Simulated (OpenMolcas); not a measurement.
**Multiconfigurational calculation, with input and output: Tm³⁺**

- system: Tm³⁺, among 6 point charges of −1 e at 3.16 Å, octahedron (Oh), whose field is part of the energies.
- method: state-averaged SS-CASPT2, IPEA shift 0.25, imaginary shift 0.1 hartree, closed shells 5s 5p correlated, active space 12 electrons in the shell 4f, basis ANO-RCC-VTZP, DKH2 scalar Hamiltonian, spin-orbit coupling by RASSI with atomic mean-field integrals (OpenMolcas)

## Input
```
&GATEWAY
Coord
1

Tm 0.0 0.0 0.0
Basis=ANO-RCC-VTZP
Group=XYZ
NoMove
AngMom=0.0 0.0 0.0
AMFI
XField
3 Angstrom 0
3.160000 0.000000 0.000000 -1.000000
0.000000 3.160000 0.000000 -1.000000
0.000000 0.000000 3.160000 -1.000000
&SEWARD
&RASSCF
FileOrb=start.orb
Symmetry=1
Spin=3
nActEl=12 0 0
Inactive=15 12
Ras2=0 7
CIRoot=21 21 1
SDav=21
CIMx=300
Iter=120 100
PrWF=0.3
OrbListing=Nothing
MaxOrb=0
>>> COPY $Project.JobIph JOB001
&RASSCF
FileOrb=start.orb
Symmetry=1
Spin=1
nActEl=12 0 0
Inactive=15 12
Ras2=0 7
CIRoot=28 28 1
SDav=28
CIMx=300
Iter=120 100
PrWF=0.3
OrbListing=Nothing
MaxOrb=0
CIOnly
>>> COPY $Project.JobIph JOB002
&RASSI
NrOfJobIphs=2 21 27
1 2 3 4 5 6 7 8 9 10 11 12 13 14 15 16 17 18 19 20 21
1 2 3 4 5 6 7 8 9 10 11 12 13 14 15 16 17 18 19 20 21 22 23 24 25 26 27
IphNames
JOB001
JOB002
EJob
SpinOrbit
DIPRint=1.0
SOCoupling=1000.0
Subsets=2
Property=9
'ANGMOM' 1 'ANGMOM' 2 'ANGMOM' 3 'MLTPL  1' 1 'MLTPL  1' 2 'MLTPL  1' 3
'AMFI' 1 'AMFI' 2 'AMFI' 3
SOProperty=3
'ANGMOM' 1 'ANGMOM' 2 'ANGMOM' 3
>>> COPY JOB001 $Project.JobIph
&CASPT2
Multistate=21 1 2 3 4 5 6 7 8 9 10 11 12 13 14 15 16 17 18 19 20 21
NoMult
Frozen=14 9
IPEA=0.25
Imaginary=0.1
MaxIter=60
WThr=0.0 0.3 0.05
PrWF=0.5
NoMix
>>> COPY JOB002 $Project.JobIph
&CASPT2
Multistate=27 1 2 3 4 5 6 7 8 9 10 11 12 13 14 15 16 17 18 19 20 21 22
23 24 25 26 27
NoMult
Frozen=14 9
IPEA=0.25
Imaginary=0.1
MaxIter=60
WThr=0.0 0.3 0.05
PrWF=0.5
NoMix
```

The file start.orb holds starting orbitals from an earlier step. A driver script formed the levels outside the program, from RASSI's spin-orbit matrix and the CASPT2 energies (for multi-state variants, the effective Hamiltonian), averaged over the components of each term or state. The log and the time are those of the CASPT2 step.

Hardware: 1 CPU thread, shared host.

Launched with:
```bash
OMP_NUM_THREADS=1 MOLCAS_MEM=2252 MOLCAS_PROJECT=a pymolcas a.inp > a.log  # once for each step of the input, in one work folder
```

## The program's output (extracts)
```
--- CASPT2 ---
Orbital specifications:
      -----------------------

      Symmetry species                           1   2
                                                ag  au
      Frozen orbitals                           14   9
      Inactive orbitals                          1   3
      Active orbitals                            0   7
      Secondary orbitals                        36  34
      Deleted orbitals                           0   0
      Number of basis functions                 51  53
Type of calculation                        SS-CASPT2
      Fock operator                              state-specific
      IPEA shift                                 0.25
      Real shift                                 0.00
      Imaginary shift                            0.10
      The input orbitals will be transformed to quasi-canonical
Reference energy:      -13556.4037003712
      E2 (Non-variational):      -1.0413112701
      Shift correction:          -0.0002452837
      E2 (Variational):          -1.0415565538
      Total energy:          -13557.4452569250
      Residual norm:              0.0000000880
      Reference weight:           0.88501
      Contributions to the CASPT2 correlation energy
      Active & Virtual Only:         -0.5283876891
      One Inactive Excited:          -0.3428352651
      Two Inactive Excited:          -0.1700883159
Reference energy:      -13556.4037003712
      E2 (Non-variational):      -1.0413751380
      Shift correction:          -0.0002455353
      E2 (Variational):          -1.0416206733
      Total energy:          -13557.4453210445
      Residual norm:              0.0000001004
      Reference weight:           0.88497
      Contributions to the CASPT2 correlation energy
      Active & Virtual Only:         -0.5284257481
      One Inactive Excited:          -0.3428620820
      Two Inactive Excited:          -0.1700873078
::    CASPT2 Root  1     Total energy: -13557.44525693
::    CASPT2 Root  2     Total energy: -13557.44532104
::    CASPT2 Root  3     Total energy: -13557.44522430
::    CASPT2 Root  4     Total energy: -13557.44513886
::    CASPT2 Root  5     Total energy: -13557.44475401
::    CASPT2 Root  6     Total energy: -13557.44498323
::    CASPT2 Root  7     Total energy: -13557.44499121
::    CASPT2 Root  8     Total energy: -13557.44493534
::    CASPT2 Root  9     Total energy: -13557.44498129
::    CASPT2 Root 10     Total energy: -13557.44503624
::    CASPT2 Root 11     Total energy: -13557.44502061
::    CASPT2 Root 12     Total energy: -13557.41673215
::    CASPT2 Root 13     Total energy: -13557.41705206
::    CASPT2 Root 14     Total energy: -13557.41708035
::    CASPT2 Root 15     Total energy: -13557.41710935
::    CASPT2 Root 16     Total energy: -13557.41684522
::    CASPT2 Root 17     Total energy: -13557.41698100
::    CASPT2 Root 18     Total energy: -13557.41690330
::    CASPT2 Root 19     Total energy: -13557.30264602
::    CASPT2 Root 20     Total energy: -13557.30260800
::    CASPT2 Root 21     Total energy: -13557.30263935
--- CASPT2 ---
Orbital specifications:
      -----------------------

      Symmetry species                           1   2
                                                ag  au
      Frozen orbitals                           14   9
      Inactive orbitals                          1   3
      Active orbitals                            0   7
      Secondary orbitals                        36  34
      Deleted orbitals                           0   0
      Number of basis functions                 51  53
Type of calculation                        SS-CASPT2
      Fock operator                              state-specific
      IPEA shift                                 0.25
      Real shift                                 0.00
      Imaginary shift                            0.10
      The input orbitals will be transformed to quasi-canonical
Reference energy:      -13556.3621794522
      E2 (Non-variational):      -1.0393876498
      Shift correction:          -0.0002428502
      E2 (Variational):          -1.0396305000
      Total energy:          -13557.4018099523
      Residual norm:              0.0000003065
      Reference weight:           0.88583
      Contributions to the CASPT2 correlation energy
      Active & Virtual Only:         -0.5276511062
      One Inactive Excited:          -0.3416629312
      Two Inactive Excited:          -0.1700736125
Reference energy:      -13556.3621794522
      E2 (Non-variational):      -1.0394285001
      Shift correction:          -0.0002429110
      E2 (Variational):          -1.0396714111
      Total energy:          -13557.4018508633
      Residual norm:              0.0000003069
      Reference weight:           0.88582
      Contributions to the CASPT2 correlation energy
      Active & Virtual Only:         -0.5276562062
      One Inactive Excited:          -0.3416995212
      Two Inactive Excited:          -0.1700727727
::    CASPT2 Root  1     Total energy: -13557.40180995
::    CASPT2 Root  2     Total energy: -13557.40185086
::    CASPT2 Root  3     Total energy: -13557.40185470
::    CASPT2 Root  4     Total energy: -13557.40145960
::    CASPT2 Root  5     Total energy: -13557.40148411
::    CASPT2 Root  6     Total energy: -13557.40188370
::    CASPT2 Root  7     Total energy: -13557.40219174
::    CASPT2 Root  8     Total energy: -13557.40293216
::    CASPT2 Root  9     Total energy: -13557.40104928
::    CASPT2 Root 10     Total energy: -13557.33358280
::    CASPT2 Root 11     Total energy: -13557.33377603
::    CASPT2 Root 12     Total energy: -13557.33366271
::    CASPT2 Root 13     Total energy: -13557.33369794
::    CASPT2 Root 14     Total energy: -13557.33370087
::    CASPT2 Root 15     Total energy: -13557.30236981
::    CASPT2 Root 16     Total energy: -13557.30270934
::    CASPT2 Root 17     Total energy: -13557.29824356
::    CASPT2 Root 18     Total energy: -13557.30029315
::    CASPT2 Root 19     Total energy: -13557.30028282
::    CASPT2 Root 20     Total energy: -13557.30517906
::    CASPT2 Root 21     Total energy: -13557.30335433
::    CASPT2 Root 22     Total energy: -13557.30320083
::    CASPT2 Root 23     Total energy: -13557.30335308
::    CASPT2 Root 24     Total energy: -13557.30245457
::    CASPT2 Root 25     Total energy: -13557.30160189
::    CASPT2 Root 26     Total energy: -13557.30075059
::    CASPT2 Root 27     Total energy: -13557.30402302
```

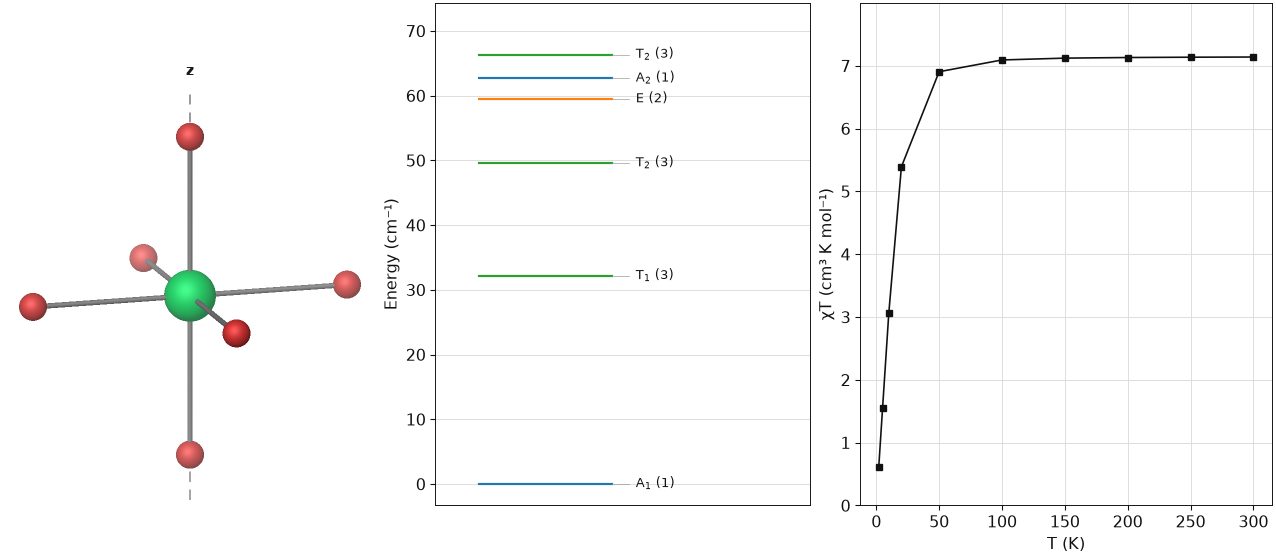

**Figure 1.** Tm³⁺ (4f¹²) among 6 point charges of −1 e at 3.16 Å, arranged as: octahedron (Oh), with its levels and susceptibility. Labels give the representation in O, Td, D4 or D3 as the site allows (double group for half-integer spin) where it could be assigned and, in brackets, the degeneracy; spin-free states, where drawn, share the zero of the spin-orbit levels. Powder susceptibility by Van Vleck's formula. The ground level is A₁, non-degenerate, 99 % from states of spin multiplicity 3 (of the 28 states of multiplicity 1, 27 enter the spin-orbit step), effective J = 6.00, with |mJ| = 4 the largest share (87 %). The next level lies at 32 cm⁻¹ (T₁). The lowest J multiplet spreads over 66 cm⁻¹. χT is 0.618 cm³ K mol⁻¹ at 2 K and 7.14 at 300 K, an effective moment of 7.56 μB.

## Results in brief

```
                                 quantity                                                     value
                                  outcome  converged; degenerate states are split by up to 450 cm⁻¹
      energy of the lowest spin-free term                                      −13557.44527 hartree
    energy of the lowest spin-orbit level                                      −13557.47710 hartree
                CASPT2 correlation energy                                           −1.0416 hartree
largest spread among components of a term                                                449.8 cm⁻¹
                  lowest reference weight                                                     0.881
                                wall time                                                      26 s
```

## Notes

The components of ¹T2, which symmetry makes degenerate, are split by 450 cm⁻¹ in CASPT2, and those of 4 more by over 50 cm⁻¹. This is an artefact; the levels of such states rest on averages and are uncertain by about as much. Caveats: point charges have no covalency.

Run time: the OpenMolcas run behind this needed 26 s on one thread (processor not recorded).
